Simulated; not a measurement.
# MgI2: band edges against volume, part 2 of 4

How does the volume move the gap of MgI2?

DFT LDA, scalar-relativistic, plane waves, PAW.

So far: Set-up; The cell as tabulated; Another volume, V/V0 1.06.

The database entry behind the starting cell has ideal inner coordinates that were not refined, so it need not match the best structure at ambient conditions.

### Step 4. Bands over the whole zone, band mesh 12×12×6, V/V0 1.06

Transport needs the bands over the whole zone. They are solved at fixed density on 12×12×6 points, with empty bands.

input.yaml

```yaml
crystal:
  lattice:
    - [4.1185589046, 0.0, 0.0]
    - [-2.0592794523, 3.5667766384, 0.0]
    - [0.0, 0.0, 7.3689294981]
  atoms:
    - { symbol: Mg, position: [0.0, 0.0, 0.0] }
    - { symbol: I, position: [0.3333333333, 0.6666666667, 0.224278884] }
    - { symbol: I, position: [0.6666666667, 0.3333333333, 0.775721116] }
kpoints:
  mp_grid: { grid: [6, 6, 4] }
  band_path:
    path:
      - [[0.0, 0.0, 0.0], [0.5, 0.0, 0.0], [0.33333333, 0.33333333, 0.0], [0.0, 0.0, 0.0], [0.0, 0.0, 0.5], [0.5, 0.0, 0.5], [0.33333333, 0.33333333, 0.5], [0.0, 0.0, 0.5]]
      - [[0.5, 0.0, 0.5], [0.5, 0.0, 0.0]]
      - [[0.33333333, 0.33333333, 0.5], [0.33333333, 0.33333333, 0.0]]
    npoints: 8
hamiltonian:
  xc: lda
scf:
  occupations: { method: gaussian, width: 0.01 }
  n_extra_bands: 9
output:
  eigenvalues: true
  boltztrap: { nscf_kmesh: [12, 12, 6] }
checkpoint:
  read: start.run
  write: ck
  compress: false
  write_wavefunctions: false
  write_every: 100000
```

Run with:

```console
dft run input.yaml --threads 4 --pin off --max-ram 8192MiB --backend cpu --events-out ev --progress --plain --runs-dir out
```

Numbers of over 12 decimals in the logs are rounded to 6 here.

The log of the run:

```text
[...]
Crystal: 3 atoms, lattice volume = 108.249 Å³
Basis set: ecut = 420 eV, 2101 PW (Γ)
Bands: 31, of which v1, the nominal top of the filled ones, is band 22 counted from 1 (21 counted from 0)
Symmetry: 12 space group operations
[...]
k-points: 24 of 144
[...]
SCF iter   1: F=—  HF=-16616.491668 eV  |F-HF|=—  |Δ(HF+E_count)|=         —  Δρ=4.54e-7  dr2=2.62e-10  ethr=7.66e-7  ⟨swp⟩=3.9  Hψ=5840  notcnv=0
eigensolver tolerance schedule: the retry pair's looser diagonalisation over-reported the residual by 1286032.30 of it (diagonalisation noise at an unbounded share of the residual, at the tolerance the schedule requests for it); recorded, not acted on — ethr = c·dr2/N_el stays at c = 1.0e-1
[...]
SCF iter   2: F=—  HF=-16616.491668 eV  |F-HF|=—  |Δ(HF+E_count)|=   2.82e-7  Δρ=2.99e-7  dr2=1.14e-10  ethr=1.00e-12  ⟨swp⟩=7.4  Hψ=3407  notcnv=0
SCF iter   3: F=-16616.491668 eV  HF=-16616.491668 eV  |F-HF|=4.73e-11  |Δ(HF+E_count)|=  4.73e-11  Δρ=1.76e-7  dr2=3.84e-11  ethr=1.00e-12  ⟨swp⟩=2.0  Hψ=1656  notcnv=0
SCF 1 converged in 3 iterations: F = -16616.491668 eV  dr2 = 3.84e-11
[...]
NSCF: frozen V_eff on 75 k-points
[...]
SCF converged after 3 iterations
Free energy (F): -16616.491668 eV
[...]
Internal energy: -16616.491668 eV  (E = F + TS)
E sigma→0 (E₀):  -16616.491668 eV
Fermi energy:    5.729243 eV
[...]
--- Band table (eV; the first three rows and the last of 24) ---
  k-point 0: bands = [... 18 lower, 3.6541, 3.7405, 3.9868, 3.9868, 7.5914, 8.7461, 10.6955, 10.6955, ... 5 higher]
  k-point 1: bands = [... 18 lower, 3.6709, 3.6709, 3.9691, 3.9691, 8.0434, 8.7643, 10.6510, 10.6510, ... 5 higher]
  k-point 2: bands = [... 18 lower, 3.6899, 3.6899, 3.9492, 3.9492, 8.4753, 8.7630, 10.6101, 10.6101, ... 5 higher]
  k-point 23: bands = [... 18 lower, 1.3063, 1.8635, 3.3297, 3.3297, 8.6690, 9.8034, 9.8034, 11.2399, ... 5 higher]
```

Elapsed: 3.8 s, on 4 threads of Arm Neoverse V2, shared host; peak memory 0.49 GiB.

Electronic bands along the path, in eV, zero at the Fermi level of the run; v1 is the highest filled band, c1 the lowest empty one:

| point | v4 | v3 | v2 | v1 | c1 | c2 | c3 | c4 |
| --- | --- | --- | --- | --- | --- | --- | --- | --- |
| Γ | -2.08 | -1.99 | -1.74 | -1.74 | 1.86 | 3.02 | 4.97 | 4.97 |
| M | -3.40 | -3.03 | -2.55 | -2.19 | 1.82 | 3.52 | 3.78 | 5.45 |
| K | -4.25 | -3.72 | -2.75 | -2.75 | 2.32 | 5.41 | 5.41 | 5.87 |
| Γ | -2.08 | -1.99 | -1.74 | -1.74 | 1.86 | 3.02 | 4.97 | 4.97 |
| A | -2.04 | -2.04 | -1.78 | -1.78 | 2.75 | 3.03 | 4.88 | 4.88 |
| L | -3.01 | -2.96 | -2.51 | -2.29 | 1.74 | 3.45 | 3.79 | 4.31 |
| H | -4.42 | -3.87 | -2.40 | -2.40 | 2.94 | 4.07 | 4.07 | 5.51 |
| A | -2.04 | -2.04 | -1.78 | -1.78 | 2.75 | 3.03 | 4.88 | 4.88 |
| jump to L | -3.01 | -2.96 | -2.51 | -2.29 | 1.74 | 3.45 | 3.79 | 4.31 |
| M | -3.40 | -3.03 | -2.55 | -2.19 | 1.82 | 3.52 | 3.78 | 5.45 |
| jump to H | -4.42 | -3.87 | -2.40 | -2.40 | 2.94 | 4.07 | 4.07 | 5.51 |
| K | -4.25 | -3.72 | -2.75 | -2.75 | 2.32 | 5.41 | 5.41 | 5.87 |

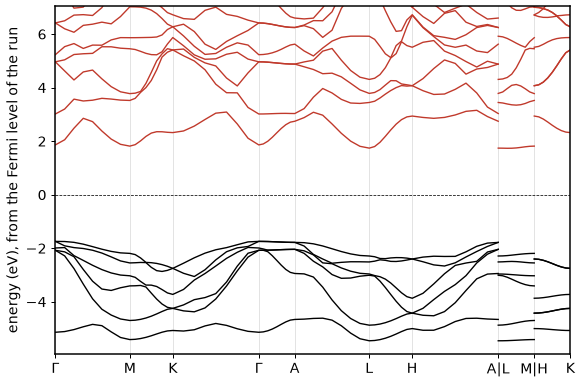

Electronic bands along the path; lines of filled and empty bands in two colours.

The path shows an indirect gap of 3.48 eV (valence top at Γ, conduction bottom between L and M). The least direct gap is 3.60 eV.

### Step 5. Curvature at the band edges, V/V0 1.06

Central differences along 13 directions give the curvature at each extremum. Two step lengths are used, which the caption names.

input.yaml, the sections that differ from step 4:

```yaml
kpoints:
  mp_grid: { grid: [6, 6, 4] }
output:
  eigenvalues: true
  eigenstates:
    kpoints:
      - [0.0, -0.512624719, 0.347392784]
      - [0.005243912, -0.515246675, 0.347392784]
      - [0.0, -0.508083358, 0.347392784]
      - [0.0, -0.512624719, 0.356775196]
      - [0.003708006, -0.511267494, 0.347392784]
      - [0.003708006, -0.517689949, 0.347392784]
      - [0.003708006, -0.514478722, 0.354027151]
      - [0.003708006, -0.514478722, 0.340758416]
      [... 151 more points cut here ...]
# crystal, hamiltonian, scf, checkpoint: as in step 4
```

The log of the run:

```text
[...]
Crystal: 3 atoms, lattice volume = 108.249 Å³
Basis set: ecut = 420 eV, 2101 PW (Γ)
Bands: 31, of which v1, the nominal top of the filled ones, is band 22 counted from 1 (21 counted from 0)
Symmetry: 12 space group operations
[...]
k-points: 24 of 144
[...]
SCF iter   3: F=-16616.491668 eV  HF=-16616.491668 eV  |F-HF|=4.73e-11  |Δ(HF+E_count)|=  4.73e-11  Δρ=1.76e-7  dr2=3.84e-11  ethr=1.00e-12  ⟨swp⟩=2.0  Hψ=1656  notcnv=0
SCF 1 converged in 3 iterations: F = -16616.491668 eV  dr2 = 3.84e-11
[...]
SCF converged after 3 iterations
Free energy (F): -16616.491668 eV
[...]
Internal energy: -16616.491668 eV  (E = F + TS)
E sigma→0 (E₀):  -16616.491668 eV
Fermi energy:    5.729243 eV
[...]
--- Band table (eV; the first three rows and the last of 24) ---
  k-point 0: bands = [... 18 lower, 3.6541, 3.7405, 3.9868, 3.9868, 7.5914, 8.7461, 10.6955, 10.6955, ... 5 higher]
  k-point 1: bands = [... 18 lower, 3.6709, 3.6709, 3.9691, 3.9691, 8.0434, 8.7643, 10.6510, 10.6510, ... 5 higher]
  k-point 2: bands = [... 18 lower, 3.6899, 3.6899, 3.9492, 3.9492, 8.4753, 8.7630, 10.6101, 10.6101, ... 5 higher]
  k-point 23: bands = [... 18 lower, 1.3063, 1.8635, 3.3297, 3.3297, 8.6690, 9.8034, 9.8034, 11.2399, ... 5 higher]
```

The job ended after 4.2 s (4 threads; peak memory 0.56 GiB; 16 s of CPU time).

Numbers from this step:

```yaml
gap: 3.475 eV
least_direct_gap_at_the_extrema: 3.605 eV
```

Principal masses from central differences at 0.008 and 0.03 1/Å; none where several bands meet, where no mass tensor could be fitted or where the gap at the point is too small for a parabola. Band extrema:

| band | point | k1 | k2 | k3 | valleys in the zone | degeneracy | E - E_VBM (eV) | direct gap there (eV) | m1 (m_e) | m2 (m_e) | m3 (m_e) | DOS mass of one valley (m_e) | conductivity mass (m_e) | non-parabolicity (1/eV) |
| --- | --- | --- | --- | --- | --- | --- | --- | --- | --- | --- | --- | --- | --- | --- |
| conduction | (0,0.49,0.35) | 0 | 0.4874 | 0.3474 | 6 | 1 | 3.475 | 3.998 | 0.259 | 0.654 | 2.29 | 0.729 | 0.515 | - |
| conduction | Γ | 0 | 0 | 0 | 1 | 1 | 3.605 | 3.605 | 0.223 | 0.223 | 0.294 | 0.244 | 0.242 | - |
| valence | Γ | 0 | 0 | 0 | 1 | 2 | 0 | 3.605 | - | - | - | - | - | - |

Cartesian directions of the cell; blank where a level close by bends the branch within the step. Directional masses, by row:

| band | point | branch from the edge | offset from the edge (eV) | m along 100 (m_e) | m along 010 (m_e) | m along 001 (m_e) | m along 110 (m_e) | m along 101 (m_e) | m along 011 (m_e) | m along 111 (m_e) |
| --- | --- | --- | --- | --- | --- | --- | --- | --- | --- | --- |
| conduction | (0,0.49,0.35) | 1 | 0 | 0.259 | 0.659 | 2.25 | 0.372 | 0.464 | 1.14 | 0.534 |
| conduction | Γ | 1 | 0 | 0.223 | 0.223 | 0.294 | 0.223 | 0.253 | 0.253 | 0.242 |
| valence | Γ | 1 | 0 | - | - | 8.41 | - | - | - | - |
| valence | Γ | 2 | 0 | 0.255 | 0.255 | 8.41 | 0.255 | 0.495 | 0.499 | 0.375 |

At V/V0 = 1.06 the gap is 3.48 eV, from Γ to k = (0, 0.49, 0.35).

### Step 6. Another volume, V/V0 1.03

The next volume of the series.

The cell differs from the one that the last finished run ended in (a 4.119 → 4.181 Å, b 4.119 → 4.181 Å, c 7.369 → 6.948 Å).

input.yaml

```yaml
crystal:
  lattice:
    - [4.1809926649, 0.0, 0.0]
    - [-2.0904963324, 3.6208458608, 0.0]
    - [0.0, 0.0, 6.9481232423]
  atoms:
    - { symbol: Mg, position: [0.0, 0.0, 0.0] }
    - { symbol: I, position: [0.3333333333, 0.6666666667, 0.2388216771] }
    - { symbol: I, position: [0.6666666667, 0.3333333333, 0.7611783229] }
kpoints:
  mp_grid: { grid: [6, 6, 4] }
hamiltonian:
  xc: lda
scf:
  occupations: { method: gaussian, width: 0.02 }
output:
  forces: true
  stress: true
  eigenvalues: true
relax:
  adjacent_minimum: "off"
  f_tol: 0.001
  max_steps: 60
  cell: { stress_tol: 0.02, fix: [volume] }
```

The log of the run:

```text
[...]
Crystal: 3 atoms, lattice volume = 105.186 Å³
Basis set: ecut = 420 eV, 2033 PW (Γ)
Bands: 27, of which v1, the nominal top of the filled ones, is band 22 counted from 1 (21 counted from 0)
Symmetry: 12 space group operations
[...]
k-points: 24 of 144
[...]
--- Relaxed structure (5 steps of the walk, 5 accepted, 1 SCFs on fresh bases) ---
[...]
cell:  # Å, volume = 105.1858 Å³
    - [4.118517, -2.8436031834970755e-11, -1.1736661957440752e-18]
    - [-2.059258, 3.566740, 2.347332391544269e-18]
    - [-1.9504404879154632e-18, 3.3782620223705665e-18, 7.160522]
  atoms:
    - { symbol: Mg, position: [0, 0, 0] }
    - { symbol: I, position: [0.333333, 0.666667, 0.230900] }
    - { symbol: I, position: [0.666667, 0.333333, 0.769100] }
[key lines of the parts left out:]
SCF converged after 5 iterations
Free energy (F): -16616.507292 eV
Fermi energy:    6.041592 eV
P = ⅓ Tr σ = -0.8161 GPa (-8.161 kbar)
```

It took 4.8 s on 4 threads; peak memory 0.48 GiB; 17 s of CPU time.

Step by step:

| step | energy less that of the first step (eV) | largest force component (eV/Å) | pressure (GPa) | volume (Å³) |
| --- | --- | --- | --- | --- |
| 1 | 0.0000 | 0.1410 | -1.72 | 105.19 |
| 2 | -0.0080 | 0.0695 | -0.92 | 105.19 |
| 3 | -0.0116 | 0.0192 | -0.92 | 105.19 |
| 4 | -0.0125 | 0.0021 | -0.82 | 105.19 |
| 5 | -0.0125 | 0.0001 | -0.82 | 105.19 |
| 6* | -0.0125 | 0.0001 | -0.82 | 105.19 |

Relaxation steps marked * repeat the geometry before them on a plane-wave basis chosen anew for their cell, so energy and pressure can jump there.

Forces are held to the 12 operations that the run works with; a distortion that breaks them can't arise in this run.

| conventional cell, symmetrised | before | after | change |
| --- | --- | --- | --- |
| a (Å) | 4.181 | 4.119 | -1.5 % |
| b (Å) | 4.181 | 4.119 | -1.5 % |
| c (Å) | 6.948 | 7.161 | +3.1 % |
| volume (Å³/atom) | 35.06 | 35.06 | +0.0 % |

The atoms that moved most (Å, as changes of fractional coordinates times the final cell):

| atom | dx | dy | dz | length |
| --- | --- | --- | --- | --- |
| I2 | 0.000 | 0.000 | -0.057 | 0.057 |
| I3 | 0.000 | 0.000 | 0.057 | 0.057 |

The relaxed structure:

```xyz
3
Lattice="4.1185 0.0000 0.0000 -2.0593 3.5667 0.0000 0.0000 0.0000 7.1605" Properties=species:S:1:pos:R:3 pbc="T T T"
Mg    0.0000    0.0000    0.0000
I     0.0000    2.3778    1.6534
I     2.0593    1.1889    5.5072
```

The relaxation ends with a largest force component of 1.1e-4 eV/Å.

### Step 7. Bands over the whole zone, band mesh 12×12×6, V/V0 1.03

input.yaml

```yaml
crystal:
  lattice:
    - [4.1185165219, 0.0, 0.0]
    - [-2.0592582609, 3.5667399339, 0.0]
    - [0.0, 0.0, 7.160522262]
  atoms:
    - { symbol: Mg, position: [0.0, 0.0, 0.0] }
    - { symbol: I, position: [0.3333333333, 0.6666666667, 0.2309003136] }
    - { symbol: I, position: [0.6666666667, 0.3333333333, 0.7690996864] }
kpoints:
  mp_grid: { grid: [6, 6, 4] }
  band_path:
    path:
      - [[0.0, 0.0, 0.0], [0.5, 0.0, 0.0], [0.33333333, 0.33333333, 0.0], [0.0, 0.0, 0.0], [0.0, 0.0, 0.5], [0.5, 0.0, 0.5], [0.33333333, 0.33333333, 0.5], [0.0, 0.0, 0.5]]
      - [[0.5, 0.0, 0.5], [0.5, 0.0, 0.0]]
      - [[0.33333333, 0.33333333, 0.5], [0.33333333, 0.33333333, 0.0]]
    npoints: 8
hamiltonian:
  xc: lda
scf:
  occupations: { method: gaussian, width: 0.01 }
  n_extra_bands: 9
output:
  eigenvalues: true
  boltztrap: { nscf_kmesh: [12, 12, 6] }
checkpoint:
  read: start.run
  write: ck
  compress: false
  write_wavefunctions: false
  write_every: 100000
```

The log of the run:

```text
[...]
Crystal: 3 atoms, lattice volume = 105.186 Å³
Basis set: ecut = 420 eV, 2027 PW (Γ)
Bands: 31, of which v1, the nominal top of the filled ones, is band 22 counted from 1 (21 counted from 0)
Symmetry: 12 space group operations
[...]
k-points: 24 of 144
[...]
--- Band table (eV; the first three rows and the last of 24) ---
  k-point 0: bands = [... 18 lower, 3.9513, 4.1617, 4.3018, 4.3018, 7.9023, 9.0427, 11.0158, 11.0158, ... 5 higher]
  k-point 1: bands = [... 18 lower, 3.9758, 3.9758, 4.2761, 4.2761, 8.3938, 9.0719, 10.9544, 10.9544, ... 5 higher]
  k-point 2: bands = [... 18 lower, 4.0054, 4.0054, 4.2452, 4.2452, 8.8435, 9.0813, 10.8994, 10.8994, ... 5 higher]
  k-point 23: bands = [... 18 lower, 1.5756, 2.1387, 3.6904, 3.6904, 9.0393, 10.0658, 10.0658, 11.5237, ... 5 higher]
[key lines of the parts left out:]
SCF converged after 3 iterations
Free energy (F): -16616.507292 eV
Fermi energy:    6.041638 eV
```

Elapsed: 3.7 s, on 4 threads; peak memory 0.49 GiB.

### Step 8. Effective masses, V/V0 1.03

input.yaml, the sections that differ from step 7:

```yaml
kpoints:
  mp_grid: { grid: [6, 6, 4] }
output:
  eigenvalues: true
  eigenstates:
    kpoints:
      - [0.0, -0.518690747, 0.332402278]
      - [0.005243858, -0.521312676, 0.332402278]
      - [0.0, -0.514149433, 0.332402278]
      - [0.0, -0.518690747, 0.341519338]
      - [0.003707968, -0.517333537, 0.332402278]
      - [0.003707968, -0.523755925, 0.332402278]
      - [0.003707968, -0.520544731, 0.338849013]
      - [0.003707968, -0.520544731, 0.325955543]
      [... 204 more points cut here ...]
# crystal, hamiltonian, scf, checkpoint: as in step 7
```

The log of the run:

```text
[...]
Crystal: 3 atoms, lattice volume = 105.186 Å³
Basis set: ecut = 420 eV, 2027 PW (Γ)
Bands: 31, of which v1, the nominal top of the filled ones, is band 22 counted from 1 (21 counted from 0)
Symmetry: 12 space group operations
[...]
k-points: 24 of 144
[...]
--- Band table (eV; the first three rows and the last of 24) ---
  k-point 0: bands = [... 18 lower, 3.9513, 4.1617, 4.3018, 4.3018, 7.9023, 9.0427, 11.0158, 11.0158, ... 5 higher]
  k-point 1: bands = [... 18 lower, 3.9758, 3.9758, 4.2761, 4.2761, 8.3938, 9.0719, 10.9544, 10.9544, ... 5 higher]
  k-point 2: bands = [... 18 lower, 4.0054, 4.0054, 4.2452, 4.2452, 8.8435, 9.0813, 10.8994, 10.8994, ... 5 higher]
  k-point 23: bands = [... 18 lower, 1.5756, 2.1387, 3.6904, 3.6904, 9.0393, 10.0658, 10.0658, 11.5237, ... 5 higher]
[key lines of the parts left out:]
SCF converged after 3 iterations
Free energy (F): -16616.507292 eV
Fermi energy:    6.041638 eV
```

Elapsed: 5.1 s, on 4 threads; peak memory 0.62 GiB.

At V/V0 = 1.03 the gap is 3.46 eV, from Γ to k = (0, 0.48, 0.33), against 3.48 eV (Γ to k = (0, 0.49, 0.35)) at 1.06.

### Step 9. Another volume, V/V0 0.97

The next volume of the series.

The cell differs from the one that the last finished run ended in (a 4.119 → 4.098 Å, b 4.119 → 4.098 Å, c 7.161 → 6.811 Å).

input.yaml

```yaml
crystal:
  lattice:
    - [4.0981788608, 0.0, 0.0]
    - [-2.0490894304, 3.5491270027, 0.0]
    - [0.0, 0.0, 6.8105002988]
  atoms:
    - { symbol: Mg, position: [0.0, 0.0, 0.0] }
    - { symbol: I, position: [0.3333333333, 0.6666666667, 0.2388216771] }
    - { symbol: I, position: [0.6666666667, 0.3333333333, 0.7611783229] }
kpoints:
  mp_grid: { grid: [6, 6, 4] }
hamiltonian:
  xc: lda
scf:
  occupations: { method: gaussian, width: 0.02 }
output:
  forces: true
  stress: true
  eigenvalues: true
relax:
  adjacent_minimum: "off"
  f_tol: 0.001
  max_steps: 60
  cell: { stress_tol: 0.02, fix: [volume] }
```

The log of the run:

```text
[...]
Crystal: 3 atoms, lattice volume = 99.058 Å³
Basis set: ecut = 420 eV, 1943 PW (Γ)
Bands: 27, of which v1, the nominal top of the filled ones, is band 22 counted from 1 (21 counted from 0)
Symmetry: 12 space group operations
[...]
k-points: 24 of 144
[...]
--- Relaxed structure (4 steps of the walk, 4 accepted, 1 SCFs on fresh bases) ---
[...]
cell:  # Å, volume = 99.0584 Å³
    - [4.096769, 0, 1.0435509934592876e-19]
    - [-2.048385, 3.547906, 0]
    - [1.7342103881198887e-19, 0, 6.815187]
  atoms:
    - { symbol: Mg, position: [0, 0, 0] }
    - { symbol: I, position: [0.333333, 0.666667, 0.242915] }
    - { symbol: I, position: [0.666667, 0.333333, 0.757085] }
[key lines of the parts left out:]
SCF converged after 6 iterations
Free energy (F): -16616.533165 eV
Fermi energy:    6.765190 eV
P = ⅓ Tr σ = -0.4185 GPa (-4.185 kbar)
```

Run time: 3.8 s. Hardware: 4 threads; peak memory 0.47 GiB; 13 s of CPU time.

Relaxation path:

| step | energy less that of the first step (eV) | largest force component (eV/Å) | pressure (GPa) | volume (Å³) |
| --- | --- | --- | --- | --- |
| 1 | 0.0000 | 0.1563 | 0.04 | 99.06 |
| 2 | -0.0005 | 0.1418 | -0.80 | 99.06 |
| 3 | -0.0044 | 0.0017 | -0.42 | 99.06 |
| 4 | -0.0044 | 0.0004 | -0.42 | 99.06 |
| 5* | -0.0044 | 0.0004 | -0.42 | 99.06 |

Relaxation steps marked * repeat the geometry before them on a plane-wave basis chosen anew for their cell, so energy and pressure can jump there.

Forces are held to the 12 operations that the run works with; a distortion that breaks them can't arise in this run.

| conventional cell, symmetrised | before | after | change |
| --- | --- | --- | --- |
| a (Å) | 4.098 | 4.097 | -0.0 % |
| b (Å) | 4.098 | 4.097 | -0.0 % |
| c (Å) | 6.811 | 6.815 | +0.1 % |
| volume (Å³/atom) | 33.02 | 33.02 | +0.0 % |

The atoms that moved most (Å, as changes of fractional coordinates times the final cell):

| atom | dx | dy | dz | length |
| --- | --- | --- | --- | --- |
| I2 | 0.000 | 0.000 | 0.028 | 0.028 |
| I3 | 0.000 | 0.000 | -0.028 | 0.028 |

Final coordinates:

```xyz
3
Lattice="4.0968 0.0000 0.0000 -2.0484 3.5479 0.0000 0.0000 0.0000 6.8152" Properties=species:S:1:pos:R:3 pbc="T T T"
Mg    0.0000    0.0000    0.0000
I     0.0000    2.3653    1.6555
I     2.0484    1.1826    5.1597
```

The relaxation ends with a largest force component of 3.9e-4 eV/Å.

### Step 10. Bands over the whole zone, band mesh 12×12×6, V/V0 0.97

input.yaml

```yaml
crystal:
  lattice:
    - [4.096769425, 0.0, 0.0]
    - [-2.0483847125, 3.5479063955, 0.0]
    - [0.0, 0.0, 6.8151872183]
  atoms:
    - { symbol: Mg, position: [0.0, 0.0, 0.0] }
    - { symbol: I, position: [0.3333333333, 0.6666666667, 0.2429152467] }
    - { symbol: I, position: [0.6666666667, 0.3333333333, 0.7570847533] }
kpoints:
  mp_grid: { grid: [6, 6, 4] }
  band_path:
    path:
      - [[0.0, 0.0, 0.0], [0.5, 0.0, 0.0], [0.33333333, 0.33333333, 0.0], [0.0, 0.0, 0.0], [0.0, 0.0, 0.5], [0.5, 0.0, 0.5], [0.33333333, 0.33333333, 0.5], [0.0, 0.0, 0.5]]
      - [[0.5, 0.0, 0.5], [0.5, 0.0, 0.0]]
      - [[0.33333333, 0.33333333, 0.5], [0.33333333, 0.33333333, 0.0]]
    npoints: 8
hamiltonian:
  xc: lda
scf:
  occupations: { method: gaussian, width: 0.01 }
  n_extra_bands: 9
output:
  eigenvalues: true
  boltztrap: { nscf_kmesh: [12, 12, 6] }
checkpoint:
  read: start.run
  write: ck
  compress: false
  write_wavefunctions: false
  write_every: 100000
```

The log of the run:

```text
[...]
Crystal: 3 atoms, lattice volume = 99.058 Å³
Basis set: ecut = 420 eV, 1943 PW (Γ)
Bands: 31, of which v1, the nominal top of the filled ones, is band 22 counted from 1 (21 counted from 0)
Symmetry: 12 space group operations
[...]
k-points: 24 of 144
[...]
--- Band table (eV; the first three rows and the last of 24) ---
  k-point 0: bands = [... 18 lower, 4.6148, 5.0188, 5.0188, 5.0577, 8.6599, 9.7224, 11.7623, 11.7623, ... 5 higher]
  k-point 1: bands = [... 18 lower, 4.6583, 4.6583, 4.9733, 4.9733, 9.2264, 9.7798, 11.6586, 11.6586, ... 5 higher]
  k-point 2: bands = [... 18 lower, 4.7211, 4.7211, 4.9084, 4.9084, 9.7069, 9.8177, 11.5717, 11.5717, ... 5 higher]
  k-point 23: bands = [... 18 lower, 2.1182, 2.6911, 4.4731, 4.4731, 9.8768, 10.6723, 10.6723, 12.1701, ... 5 higher]
[key lines of the parts left out:]
SCF converged after 3 iterations
Free energy (F): -16616.533165 eV
Fermi energy:    6.765268 eV
```

The job ended after 3.5 s (4 threads; peak memory 0.47 GiB; 13 s of CPU time).

(Continued in part 3 of 4.)

[Launcher and loader lines and one remark on files are left out of these logs.]

[Logs are printed without paths, hosts, clocks, repeated set-up lines and the standing remarks that a program may print on its own settings, such as how far it seeks lower states.]

[Hosts, paths, dates, database ids (printed as entryN), source tags and the programs' standing remarks are cut or masked in the printed files.]
